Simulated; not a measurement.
# Structure of LiCl

LiCl in the hexagonal space group P6₃mc, a = 3.799 Å and c = 6.038 Å. Cell and atoms were relaxed with LDA.

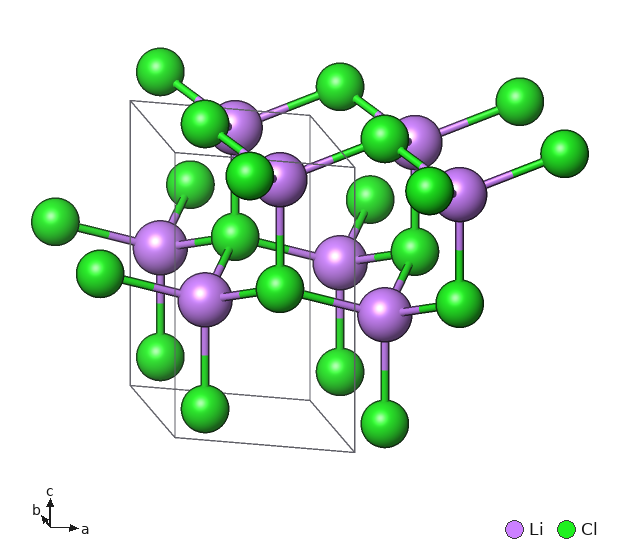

The frame is the conventional cell. Atoms beyond the cell are drawn where they complete the neighbours of those inside.

Each Li has four Cl neighbours, 2.30–2.31 Å away, at the corners of a tetrahedron. The LiCl₄ tetrahedra share corners with one another. Each Cl is bound to four Li. The bonds link all atoms into one three-dimensional net.

With 2 formula units in a cell of 75.5 Å³ the density is 1.87 g/cm³. LiCl normally takes another structure (Fm3̄m).

The run (cell relaxation, LDA, LiCl, 4 atoms, k-mesh 9×9×4, cutoff 420 eV) took 6.8 s on 2 threads of Intel Xeon Platinum 8259CL at 2.50GHz (Skylake/Cascade Lake), shared host.
